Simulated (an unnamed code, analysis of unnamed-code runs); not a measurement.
# V_F-V_F (F2 centre) (0) in a 64-atom cell of LiF (Fm-3m), part 2 of 2

Aim: the structure, spin and electronic states of V_F-V_F (F2 centre) in LiF (Fm-3m) with charge 0. The model is a cell of 64 host atoms with 2 F taken out.

unnamed code; plane-wave PAW DFT, r2SCAN; relaxation and single points of a defect supercell.

So far: The structure; Relaxation, r2SCAN.

### Step 2. Relaxation, r2SCAN (continued)

Level of this step: plane-wave PAW DFT, r2SCAN; relaxation of all atoms of a defect supercell (unnamed code).

The steps of the relaxation:

```csv
step,energy less that of the first step (eV),largest force component (eV/Å)
1,0.0000,0.4238
2,-0.2615,0.2277
3,-0.4369,0.0199
4,-0.4373,0.0018
```

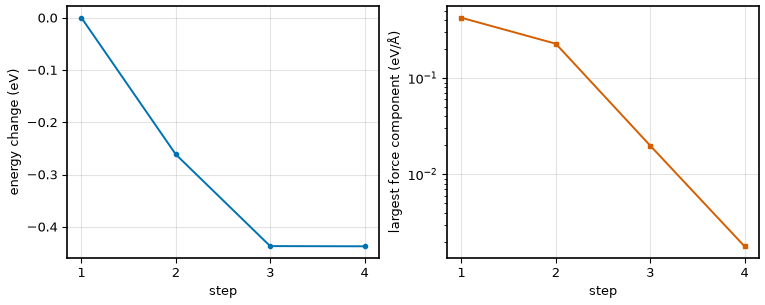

Energy and largest force along the relaxation.

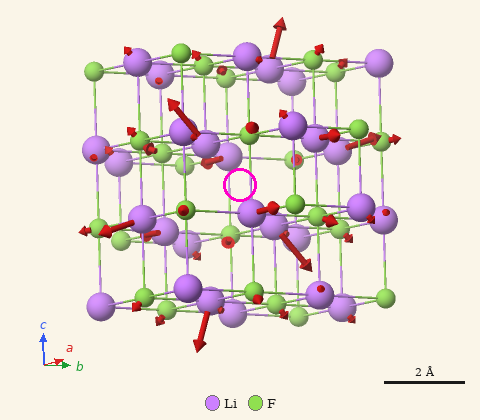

Displacements in the relaxation from the typed sites near the centre, exaggerated, the mean shift taken out; the longest in the cell stands for 0.05 Å. A ring marks the centre wherever it is empty.

The atoms that moved most (Å, from the sites as typed, ahead of the random displacement, the mean shift of all atoms taken out):

```
atom     dx      dy      dz  length
Li11  0.000  -0.034   0.034   0.048
Li18  0.000   0.034  -0.034   0.048
Li27  0.000   0.040   0.013   0.042
Li26  0.000   0.013   0.040   0.042
 Li3  0.000  -0.040  -0.013   0.042
 Li4  0.000  -0.013  -0.039   0.042
Li55  0.034  -0.001  -0.002   0.034
Li32  0.034   0.002   0.001   0.034
```

The largest force component ends at 0.0018 eV/Å, within the tolerance of 0.01 eV/Å. The energy fell by 0.44 eV, counted from the randomly displaced start.

Neighbours of the ideal centre at the end:

| atom | distance (Å) |
| --- | --- |
| Li11 | 1.454 |
| Li18 | 1.463 |
| F44 | 2.456 |
| F13 | 2.460 |
| F51 | 2.461 |
| F20 | 2.466 |
| Li55 | 2.466 |
| Li32 | 2.469 |
| Li24 | 2.470 |
| Li2 | 2.474 |

### Step 3. Single point

This run also reports how far each state near the gap is spread, and the spin density at the nuclei.

q0_M2.point/input.yaml reads:

```yaml
crystal:
  checkpoint: "../q0_M2.relax_smeared.run"
  host: checkpoint
basis:
  ecutwfc: 500
  xc_grid: 2
hamiltonian:
  xc: r2scan
kpoints:
  mp_grid: { grid: [1, 1, 1] }
magnetization:
  spin_polarized: true
  initial_magnetization: 2
  spin_locking: { lock_magnetization: hard }
scf:
  occupations: { method: fermi_dirac, width: 0.01 }
  max_iter: 100
output:
  forces: true
  eigenvalues: true
  charged_corrections:
    epsilon: 2.09
    static_epsilon: 9.0
    defect_position: [0.25, 0.375, 0.375]
  eigenstates: { localisation: true }
  populations: true
  efg: {}
  band_densities: [{ bands: [v1, v1] }, { bands: [c1, c1] }]
  write_density: true
  write_potential: true
  volumetric_format: npy
checkpoint:
  read: "../q0_M2.relax_smeared.run"
  write: "../q0_M2.point.run"
  compress: false
  write_wavefunctions: false
  write_every: 100000
```

The run is started by

```console
dft run input.yaml --threads 4 --pin off --max-ram 14131MiB --backend cpu --events-out ev --progress --plain --runs-dir out
```

Numbers of over 12 decimals in the logs are rounded to 6 here.

Log:

```text
[...]
crystal.checkpoint: the structure is that of <dir>, a `relax` run, at its step 4: its result, under r2scan at a charge of 0 e; 62 atoms read, 0 with a starting moment; crystal.structure_sha256 for this input is
[...]
Crystal: 62 atoms, lattice volume = 508.030 Å³
Basis set: ecut = 500 eV, 12965 PW (Γ), exchange–correlation on 120×120×120 points (8 copies of the dense FFT grid, shifted against one another)
Bands: 216, of which v1, the nominal top of the filled ones, is band 153 counted from 1 (152 counted from 0)
Symmetry: 1 space group operations
[...]
k-points: 1
[...]
Stability of the state it starts from, as read at its close in the collinear treatment: not read, because the mixer in use, unlike msr1, does not test its closes by its own steps (another_mixer); its run was given moments
Starting moments: Σ|m| = 2 μB on 62 of 62 sites; this step starts from the density that it was given
[...]
SCF iter   1: F=—  HF=-30957.792303 eV  |F-HF|=—  |Δ(HF+E_count)|=         —  Δρ=1.12e-6 (↑1.12e-6 ↓1.12e-6)  dr2=1.17e-8  dr2_τ=6.43e-10  dr2_m=8.94e-12  M=2.000 μB ∫|m|=2.029 μB  β_m=1.20  ethr=1.21e-11  ⟨swp⟩=3.5  Hψ=1036  notcnv=0
[...]
SCF iter   2: F=-30957.792303 eV  HF=-30957.792303 eV  |F-HF|=5.07e-9  |Δ(HF+E_count)|=   4.59e-9  Δρ=8.37e-7 (↑8.37e-7 ↓8.37e-7)  dr2=6.94e-9  dr2_τ=3.55e-10  dr2_m=3.86e-13  M=2.000 μB ∫|m|=2.029 μB  ethr=3.82e-12  ⟨swp⟩=4.5  Hψ=1360  notcnv=0
SCF 1 converged in 2 iterations: F = -30957.792303 eV  dr2 = 6.94e-9
[...]
this state was not tested for a lower state beside it, because the mixer in use, unlike msr1, does not test its closes by its own steps (another_mixer; see scf.mixing.algorithm and scf.lower_state_search)
SCF converged after 2 iterations
Magnetization: 2.0000 μB (154.0000 up, 152.0000 down)
Absolute magnetization: 2.0300 μB (∫|ρ↑−ρ↓|, with the PAW one-centre terms)
[...]
Per-site moments (μB) at R_I (Å): [(4.063779864035362e-5, 0.821849), (0.016463, 0.808765), (0.017133, 0.802972), [... 59 left out ...]
Free energy (F): -30957.792303 eV
[...]
Internal energy: -30957.792303 eV  (E = F + TS)
E sigma→0 (E₀):  -30957.792303 eV
Fermi energy:    7.576807 (↑ 8.981193, ↓ 4.143945) eV
[...]
--- Forces (eV/Å), atoms counted from 1 ---
  atom   1  Li     0.00037854     0.00092823     0.00009441
  atom   2  Li     0.00099405    -0.00017571    -0.00011562
  [... 8 atoms left out ...]
  atom  11  Li    -0.00019533     0.00024830    -0.00028598
  [... 1 atom left out ...]
  atom  13  F     -0.00182009     0.00019531     0.00001944
  [... 4 atoms left out ...]
  atom  18  Li     0.00000568     0.00012719     0.00038021
  [... 1 atom left out ...]
  atom  20  F     -0.00117234    -0.00160503     0.00077281
  [... 3 atoms left out ...]
  atom  24  Li     0.00093464     0.00010954    -0.00011996
  [... 7 atoms left out ...]
  atom  32  Li    -0.00118279    -0.00019155    -0.00005011
  [... 11 atoms left out ...]
  atom  44  F      0.00148838    -0.00012698    -0.00062615
  [... 6 atoms left out ...]
  atom  51  F      0.00105133     0.00011677     0.00022153
  [... 3 atoms left out ...]
  atom  55  Li    -0.00154827     0.00005069    -0.00038942
  [... 7 atoms left out ...]
  max |Σ_I F_I| component: 2.32e-3 eV/Å
--- PAW observables at the nuclei: V_zz in 10²¹ V/m², potentials from the cell's mean, atoms counted from 1 ---
  [... 2 lines on atoms farther from the defect left out ...]
  atom   2  Li V_zz =    -0.025459   η = 0.0981   by run symmetry: allowed
            electrostatic potential = -167.275488 V   contact ρ = 94.057764 e/Å³   contact ρ_s (e/Å³): all electrons +0.139020, valence +0.130429
  [... 16 lines on atoms farther from the defect left out ...]
  atom  11  Li V_zz =    +0.034258   η = 0.0865   by run symmetry: allowed
[...]
atom  13  F  V_zz =    +0.277481   η = 0.1687   by run symmetry: allowed
[...]
atom  18  Li V_zz =    +0.034478   η = 0.0828   by run symmetry: allowed
[...]
atom  20  F  V_zz =    +0.276816   η = 0.1768   by run symmetry: allowed
[...]
atom  24  Li V_zz =    -0.025535   η = 0.0905   by run symmetry: allowed
[...]
atom  32  Li V_zz =    -0.025289   η = 0.0993   by run symmetry: allowed
[...]
atom  44  F  V_zz =    +0.277426   η = 0.1682   by run symmetry: allowed
[...]
atom  51  F  V_zz =    +0.276969   η = 0.1734   by run symmetry: allowed
[...]
atom  55  Li V_zz =    -0.025257   η = 0.0940   by run symmetry: allowed
[...]
--- Band table (eV) ---
[...]
--- Löwdin populations: 62 sites ---
  site symbol       q [e]    m [muB]
     0     Li      2.2074     0.0018
     1     Li      2.2811     0.0997
  [... 8 atoms left out ...]
    10     Li      2.3381     0.1838
  [... 1 atom left out ...]
    12      F      7.7445     0.0177
  [... 4 atoms left out ...]
    17     Li      2.3382     0.1839
  [... 1 atom left out ...]
    19      F      7.7445     0.0177
  [... 3 atoms left out ...]
    23     Li      2.2811     0.0997
  [... 7 atoms left out ...]
    31     Li      2.2811     0.0997
  [... 11 atoms left out ...]
    43      F      7.7445     0.0177
  [... 6 atoms left out ...]
    50      F      7.7445     0.0177
  [... 3 atoms left out ...]
    54     Li      2.2810     0.0996
  [... 7 atoms left out ...]
  spilling = 0.007018 (of n_electrons = 306.000000)
--- Band densities, each state counted as filled ---
  window                                       electrons  max residual (eV)  cut levels
  bands: [v1, v1]                    1.000000 + 1.000000             2.0e-4           0
  bands: [c1, c1]                    1.000000 + 1.000000             2.0e-4           0
```

Wall time 24 s (4 threads of Arm Neoverse V1, shared host); peak memory 1.1 GiB; 93 s of CPU time.

From eigenstates.tsv, first k-point; energies on the run's zero. The participation number counts the atoms that a state is spread over, of 62; bands count from 0.

| spin | band | energy (eV) | occupation | participation | largest share on | share |
| --- | --- | --- | --- | --- | --- | --- |
| down | 146 | 0.043 | 1.00 | 21.2 | F12 | 0.07 |
| down | 147 | 0.057 | 1.00 | 17.6 | F43 | 0.06 |
| down | 148 | 0.057 | 1.00 | 17.6 | F44 | 0.06 |
| down | 149 | 0.234 | 1.00 | 31.7 | F38 | 0.05 |
| down | 150 | 0.235 | 1.00 | 30.9 | F38 | 0.04 |
| down | 151 | 0.248 | 1.00 | 31.6 | F14 | 0.04 |
| down | 152 | 8.035 | 0.00 | 12.1 | Li11 | 0.17 |
| down | 153 | 9.142 | 0.00 | 15.1 | Li11 | 0.09 |
| down | 154 | 11.063 | 0.00 | 56.4 | Li11 | 0.04 |
| down | 155 | 12.060 | 0.00 | 27.3 | Li2 | 0.07 |
| down | 156 | 12.141 | 0.00 | 34.9 | Li18 | 0.05 |
| up | 148 | 0.041 | 1.00 | 17.2 | F43 | 0.08 |
| up | 149 | 0.222 | 1.00 | 31.4 | F38 | 0.05 |
| up | 150 | 0.223 | 1.00 | 30.8 | F7 | 0.04 |
| up | 151 | 0.236 | 1.00 | 31.4 | F45 | 0.04 |
| up | 152 | 5.866 | 1.00 | 10.7 | Li11 | 0.18 |
| up | 153 | 7.118 | 1.00 | 14.1 | Li11 | 0.10 |
| up | 154 | 10.844 | 0.00 | 47.1 | Li11 | 0.06 |
| up | 155 | 11.518 | 0.00 | 20.5 | Li2 | 0.09 |
| up | 156 | 11.526 | 0.00 | 29.9 | Li3 | 0.06 |
| up | 157 | 11.856 | 0.00 | 22.8 | Li11 | 0.10 |
| up | 158 | 12.045 | 0.00 | 22.5 | Li11 | 0.10 |

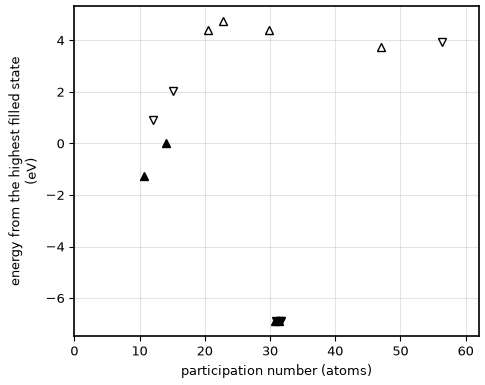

States next to the filling edge at the first k-point: energy against spread. Filled marks are occupied, open marks empty; triangles up and down are the spins.

Under r2SCAN at the zone centre alone, the highest filled state is spin up, spread over 14 of 62 atoms, and the lowest empty one, 0.92 eV above it, is spin down, spread over 12 of 62 atoms.

Valence electrons by atom (Löwdin), nearest atoms first, with the excess over far atoms of the same element, which can also hold differences between inequivalent host sites (the log counts sites from 0):

```
atom  distance from the centre (Å)  electrons  excess
Li11                          1.45      2.338   0.130
Li18                          1.46      2.338   0.130
 F44                          2.46      7.744   0.002
 F13                          2.46      7.744   0.002
 F51                          2.46      7.744   0.002
 F20                          2.47      7.744   0.002
Li55                          2.47      2.281   0.073
Li32                          2.47      2.281   0.073
```

The atoms' spheres hold 0.40 of the 2 μB, none over 0.04 μB.

Contact couplings A = (2/3) μ0 ge μB gN μN ρs / (2S h), for each element's most abundant magnetic isotope:

```csv
atom,isotope,distance from the centre (Å),contact spin density (e/Å³),A (MHz)
F13,19F,2.46,0.344,107.4
F20,19F,2.47,0.344,107.3
F51,19F,2.46,0.344,107.3
F44,19F,2.46,0.344,107.3
F22,19F,3.17,0.226,70.5
F23,19F,3.17,0.226,70.4
F14,19F,3.16,0.226,70.4
F15,19F,3.16,0.226,70.3
F6,19F,3.75,0.184,57.2
F28,19F,3.74,0.184,57.2
```

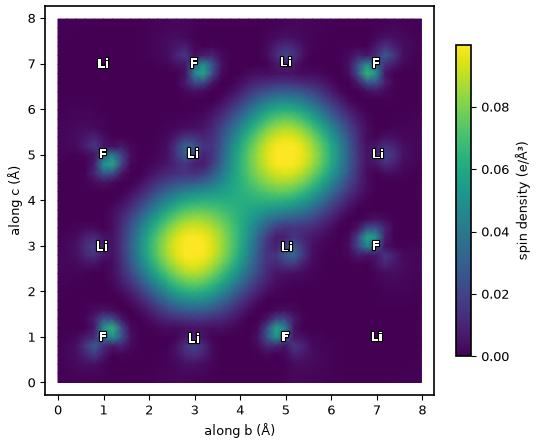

Spin density in the bc plane at fractional x = 0.250, through the centre, with atoms of Li and F within 0.45 Å of it.

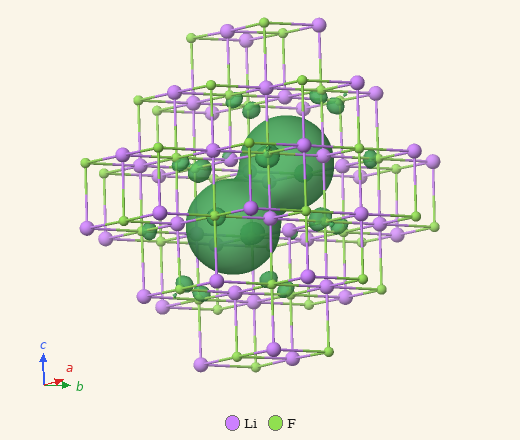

Surface of spin density = 0.025 e/Å³, which holds about 70 % of the integral of its size. Atoms within 5.5 Å of the centre are drawn.

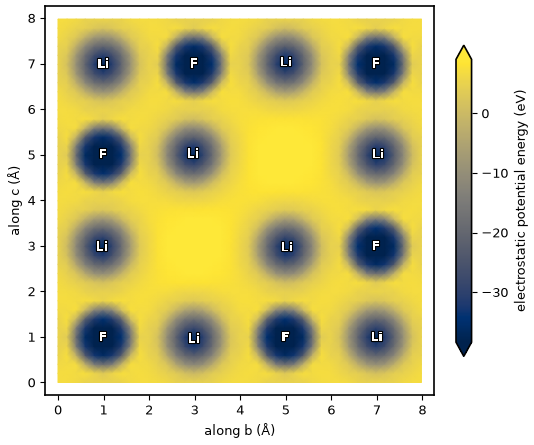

Electrostatic potential energy in the bc plane at fractional x = 0.250, through the centre, with atoms of Li and F within 0.45 Å of it. With pseudopotentials it is smooth inside the atoms' cores, unlike the true potential.

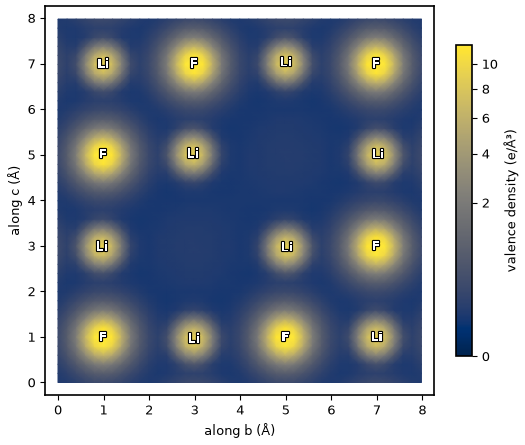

Valence density in the bc plane at fractional x = 0.250, through the centre, with atoms of Li and F within 0.45 Å of it. It is the smooth field of the valence electrons, not physical close to the nuclei. The colour scale is stretched toward low values.

### Step 4. A variation

The first relaxation is repeated from another random start, with a change in its input.

q0_M2.try0/input.yaml reads:

```yaml
crystal:
  lattice:
    - [3.98963446, 0.0, 0.0]
    - [0.0, 3.98963446, 0.0]
    - [0.0, 0.0, 3.98963446]
  atoms:
    - { symbol: Li, position: [0.0, 0.0, 0.0] }
    - { symbol: Li, position: [0.0, 0.5, 0.5] }
    - { symbol: Li, position: [0.5, 0.0, 0.5] }
    - { symbol: Li, position: [0.5, 0.5, 0.0] }
    - { symbol: F, position: [0.0, 0.0, 0.5] }
    - { symbol: F, position: [0.0, 0.5, 0.0] }
    - { symbol: F, position: [0.5, 0.0, 0.0] }
    - { symbol: F, position: [0.5, 0.5, 0.5] }
  supercell: [2, 2, 2]
  defects: [{ vacancy: 30 }, { vacancy: 7 }]
basis:
  ecutwfc: 500
  xc_grid: 2
hamiltonian:
  xc: r2scan
kpoints:
  mp_grid: { grid: [1, 1, 1] }
magnetization:
  spin_polarized: true
  initial_magnetization: 2
  spin_locking: { lock_magnetization: hard }
scf:
  occupations: { method: gaussian, width: 0.2 }
  max_iter: 100
output:
  forces: true
  charged_corrections:
    epsilon: 2.09
    static_epsilon: 9.0
    defect_position: [0.25, 0.375, 0.375]
relax:
  f_tol: 0.01
  max_steps: 40
  random_displacement: { amplitude: 0.05, seed: 4306 }
```

Log:

```text
[...]
Crystal: 62 atoms, lattice volume = 508.030 Å³
Basis set: ecut = 500 eV, 12965 PW (Γ), exchange–correlation on 120×120×120 points (8 copies of the dense FFT grid, shifted against one another)
Bands: 216, of which v1, the nominal top of the filled ones, is band 153 counted from 1 (152 counted from 0)
Symmetry: 1 space group operations
k-points: 1
[...]
Starting moments: Σ|m| = 2 μB on 62 of 62 sites
[...]
SCF iter   1: F=—  HF=-30949.046967 eV  |F-HF|=—  |Δ(HF+E_count)|=         —  Δρ=3.31e-2 (↑2.83e-2 ↓3.31e-2)  dr2=1.13e1  dr2_τ=1.66e-1  dr2_m=2.51e-1  M=2.000 μB ∫|m|=2.053 μB  β_m=1.20  ethr=3.10e-3  ⟨swp⟩=7.0  Hψ=1630  notcnv=0  defer=52
[...]
SCF iter  12: F=-30957.420378 eV  HF=-30957.420379 eV  |F-HF|=1.72e-7  |Δ(HF+E_count)|=   6.98e-7  Δρ=5.54e-6 (↑5.48e-6 ↓5.54e-6)  dr2=4.35e-7  dr2_τ=1.27e-8  dr2_m=2.70e-9  M=2.000 μB ∫|m|=2.030 μB  ethr=4.59e-10  ⟨swp⟩=3.0  Hψ=932  notcnv=0
SCF 1 converged in 12 iterations: F = -30957.420378 eV  dr2 = 4.35e-7
[...]
relax step   1: F+E_penalty+E_count = -30957.42037849 eV  Δ(F+E_penalty+E_count) = +0.000e0 eV  max|allowed force component| = 3.920e-1 eV/Å  Δτ_max = 0.0000 Å  (12 SCF iters, dr2 threshold 2.50e-6 eV, accepted)
[...]
relax step   2: F+E_penalty+E_count = -30957.63555169 eV  Δ(F+E_penalty+E_count) = -2.152e-1 eV  max|allowed force component| = 2.151e-1 eV/Å  Δτ_max = 0.0482 Å  (8 SCF iters, dr2 threshold 9.60e-6 eV, accepted)
[...]
atom  13  F      0.00019783     0.00056160    -0.00019752
  [... 4 atoms left out ...]
  atom  18  Li     0.00005049    -0.00040492    -0.00023832
  [... 1 atom left out ...]
  atom  20  F     -0.00044173     0.00098153     0.00087971
  [... 3 atoms left out ...]
  atom  24  Li    -0.00039725    -0.00041503     0.00040990
  [... 7 atoms left out ...]
  atom  32  Li    -0.00061361    -0.00013776    -0.00013815
  [... 11 atoms left out ...]
  atom  44  F      0.00013644     0.00117167     0.00004404
  [... 6 atoms left out ...]
  atom  51  F     -0.00018558     0.00059519     0.00055446
  [... 3 atoms left out ...]
  atom  55  Li     0.00021505     0.00020526     0.00030193
  [... 7 atoms left out ...]
  max |Σ_I F_I| component: 2.18e-3 eV/Å
--- Band table (eV) ---
[...]
--- Relaxed structure (4 steps of the walk, 4 accepted, 0 SCFs on fresh bases) ---
  F+E_penalty+E_count = -30957.79230722 eV   max|allowed force component| = 1.382e-3 eV/Å
  atoms:
    - { symbol: Li, position: [9.753027127311103e-5, -0.000583, 0.000473] }
    - { symbol: Li, position: [-0.003975, 0.249452, 0.250548] }
[...]
- { symbol: Li, position: [0.250312, 0.245018, 0.504645] }
    [... 1 atom left out ...]
    - { symbol: F, position: [-0.001671, 0.248519, 0.501142] }
[...]
- { symbol: Li, position: [0.250323, 0.503594, 0.246063] }
    [... 1 atom left out ...]
    - { symbol: F, position: [-0.001628, 0.500066, 0.249558] }
[...]
- { symbol: Li, position: [-0.003947, 0.499104, 0.500181] }
[...]
- { symbol: Li, position: [0.504572, 0.249443, 0.250543] }
    [... 11 atoms left out ...]
    - { symbol: F, position: [0.502265, 0.248488, 0.501148] }
    [... 6 atoms left out ...]
    - { symbol: F, position: [0.502243, 0.500078, 0.249554] }
    [... 3 atoms left out ...]
    - { symbol: Li, position: [0.504543, 0.499088, 0.500180] }
    [... 7 atoms left out ...]
[key lines of the parts left out:]
SCF converged after 2 iterations
Magnetization: 2.0000 μB (154.0000 up, 152.0000 down)
Free energy (F): -30957.792307 eV
Fermi energy:    7.575647 (↑ 8.980487, ↓ 4.141758) eV
```

Elapsed: 72 s, on 4 threads; peak memory 1.2 GiB; 4.7 min of CPU time.

What was changed: wide smearing. The energy stays within 0.1 meV, so this change doesn't matter here.

From the caveats of place-levels on the r2SCAN run of this state at the zone centre alone, each cut to its opening words:

- charge 0 (2 μB): its only k-point is the zone centre, where a defect's energies can be off by tenths of an eV or more
- charge 0 (2 μB): flagged: stability check not made

### Step 5. What came out

```
charge                                                                 : 0
total moment                                                           : 2.00 μB, locked in the input
energy over the lowest state of this charge, uncorrected               : 0.05 eV
energy gained in the first finished relaxation of this state as set up : 0.44 eV, from the randomly displaced start
largest displacement from the ideal sites                              : 0.05 Å
atoms nearest to the centre                                            : Li 1.45, Li 1.46, F 2.46, F 2.46, F 2.46, F 2.47, Li 2.47, Li 2.47, Li 2.47, Li 2.47 Å
highest filled state at the first k-point                              : spin up, spread over 14 of 62 atoms
lowest empty state at the first k-point                                : 0.92 eV above it, spin down, spread over 12 of 62 atoms
largest contact hyperfine coupling                                     : 107 MHz (19F, F13)
```

In words: At charge 0 the cell relaxes by 0.44 eV from its start (a figure that depends in part on that start) in its first finished relaxation; after the last one (r2SCAN) atoms stand up to 0.05 Å from the ideal sites; at the first k-point the highest filled state is spread over 14 of 62 atoms and the lowest empty one lies 0.92 eV above it. place-levels (r2SCAN) holds charge 0 at 0 μB (lowest) and 2 μB (0.05 eV over the lowest), and puts (+1/0) at 6.84 eV above the valence top, with a gap of 10.33 eV. Another run of this charge, with another spin or start, lies 0.05 eV lower under r2SCAN at the zone centre alone, a margin that sampling or further relaxation can turn. The energy fell by 0.437 eV from the randomly displaced start; against the sites as typed, Li11 ends farthest off, by 0.05 Å, once the mean shift is taken out. Keep in mind: sampling at the zone centre alone can move energies of charged and open-shell states by tenths of an eV or more in cells of this size; the images are only 8.0 Å apart; r2SCAN makes the gap too small and tends to spread out bound carriers.

[Logs are printed without paths, hosts, clocks, repeated set-up lines and the standing remarks that a program may print on its own settings, such as how far it seeks lower states.]

[Hosts, paths, dates, database ids (printed as entryN), source tags and the programs' standing remarks are cut or masked in the printed files.]

[A defect's name tells the site on which it was built; relaxed atoms can leave that site.]

[For some hosts the program warned that the k-mesh of the response run may be too coarse for force constants and the static dielectric constant; such warnings are not shown here.]
